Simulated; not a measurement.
## CCl2O2: single-point calculation

CCl2O2, SMILES O=C=O.ClCl, computed with RKS r2SCAN-D4/def2-TZVPPD.

The geometry: rigid move from PBE0-D4/def2-TZVP.

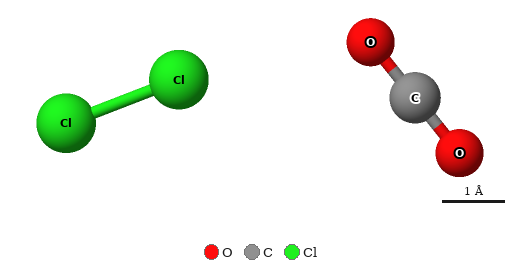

**Figure 1.** The structure as given in the input (ball-and-stick view, seen at a tilt).

### The input
```yaml
crystal:
  periodic: [false, false, false]
  atoms:
    - {symbol: O, position_ang: [-0.914060, -0.044438, -1.149244]}
    - {symbol: C, position_ang: [0.000246, 0.049621, -1.853589]}
    - {symbol: O, position_ang: [0.911353, 0.143430, -2.558036]}
    - {symbol: Cl, position_ang: [-0.342782, -0.081795, 2.002705]}
    - {symbol: Cl, position_ang: [0.345481, -0.074975, 3.863497]}
basis:
  gaussian: {orbitals: "def2-TZVPPD.json"}
hamiltonian: {xc: r2scan, dispersion: d4}
```

Launch command:
```bash
dft run in.yaml --threads 4 --pin off --events-out ev --progress --plain --max-ram 9574MiB
```

### What the program printed
```
Functional definition: r2SCAN
  name "r2SCAN"
  cite "Furness, Kaplan, Ning, Perdew & Sun, J. Phys. Chem. Lett. 11, 8208 (2020) doi:10.1021/acs.jpclett.0c02405"
  cite "Furness, Kaplan, Ning, Perdew & Sun, J. Phys. Chem. Lett. 11, 9248 (2020) doi:10.1021/acs.jpclett.0c03077"
  parent r2scan
  parameter k0 = 0.174
  parameter k1 = 0.065
  parameter a1 = 4.9479
  exchange = r2scan_x(k0 = k0, k1 = k1, a1 = a1)
  correlation = r2scan_c
1190 factors; their error is unknown
mean field evaluation 1: about -30170.9386 eV, gradient 5.3e1 eV
mean field evaluation 2: about -30163.6107 eV, gradient 8.5e1 eV
mean field evaluation 4: about -30175.0235 eV, gradient 1.7e0 eV
mean field evaluation 8: about -30175.0343 eV, gradient 2.4e-1 eV
mean field evaluation 16: about -30175.0207 eV, gradient 1.3e-4 eV
mean field -30175.02072430 eV, -1108.9115582542 hartree, gradient 6.9e-5 eV, S^2 0.000000; 0 other end points of the search recorded, 0 dependent functions left out
reference -30175.02075116 eV, -1108.9115592414 hartree; 28, 28 occupied and 191, 191 virtual orbitals, 1190 factors
Total energy: -30175.04257384 eV, -1108.9123612101 hartree
```

### Results in brief

```tsv
quantity	value
outcome	converged
total energy	−30175.0426 eV
mean-field energy	−30175.0208 eV
dispersion energy	−0.0218 eV
SCF solution under orbital rotations	stable
hardware	4 threads of Intel Xeon @ 2.50GHz, 31 GiB of memory available, shared host
wall time	2.4 s (CPU time 8 s)
peak memory	0.44 GiB
```
